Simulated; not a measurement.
# P: the cost of one run

Program: an electronic-structure code. Level of theory: DFT r2SCAN, scalar-relativistic, plane waves, PAW. These are calculated values, not measurements.

2 further runs of the same task are left out: 2 set aside as unsound or not needed.

## (1) The structure to begin with

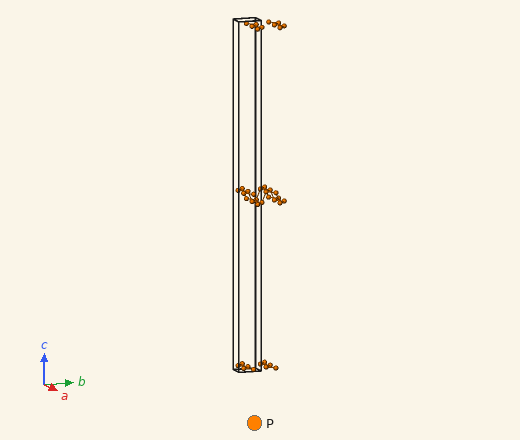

Start, viewed slightly off an axis; phosphorus orange. 2×2×1 cells are drawn. Atoms on the faces are drawn again on the opposite ones.

Coordinates:

```cif
data_structure
_symmetry_space_group_name_H-M 'Pmna'
_symmetry_Int_Tables_number 53
_cell_length_a 3.2905
_cell_length_b 34.8586
_cell_length_c 4.6361
_cell_angle_alpha 90.000
_cell_angle_beta 90.000
_cell_angle_gamma 90.000
_cell_volume 531.77
loop_
_atom_site_label
_atom_site_type_symbol
_atom_site_symmetry_multiplicity
_atom_site_Wyckoff_symbol
_atom_site_fract_x
_atom_site_fract_y
_atom_site_fract_z
_atom_site_occupancy
P1 P 4 h 0.50000 0.97013 0.09148 1
```

It goes back to an entry of the Materials Project, which need not be the stable form.

It is built from the cell relaxed beforehand with the same method (132.94 Å³/atom).

## (2) The undisturbed cell

Contents of input.yaml:

```yaml
crystal:
  lattice:
    - [-3.2904850351, 0.0, 0.0]
    - [0.0, 0.0, -4.636128024]
    - [0.0, -69.7172016541, 0.0]
  atoms:
    - { symbol: P, position: [0.0, 0.4085167918, 0.0149367286] }
    - { symbol: P, position: [0.0, 0.4085167918, 0.5149367286] }
    - { symbol: P, position: [0.0, 0.5914832082, 0.4850632714] }
    - { symbol: P, position: [0.0, 0.5914832082, 0.9850632714] }
    - { symbol: P, position: [0.5, 0.9085167918, 0.4850632714] }
    - { symbol: P, position: [0.5, 0.9085167918, 0.9850632714] }
    - { symbol: P, position: [0.5, 0.0914832082, 0.0149367286] }
    - { symbol: P, position: [0.5, 0.0914832082, 0.5149367286] }
basis:
  ecutwfc: 500
kpoints:
  mp_grid: { grid: [8, 6, 1] }
hamiltonian:
  xc: r2scan
scf:
  occupations: { method: gaussian, width: 0.05 }
output:
  forces: true
  stress: true
  eigenvalues: true
```

Started as:

```
$ dft run input.yaml --threads 2 --pin off --max-ram 5120MiB --backend cpu --events-out ev --progress --plain --runs-dir out
```

**Question.** How long does this run take on 2 threads of Arm Neoverse V2, shared host, and how much memory does it need?

About 32 s, with a peak of 3 GiB.
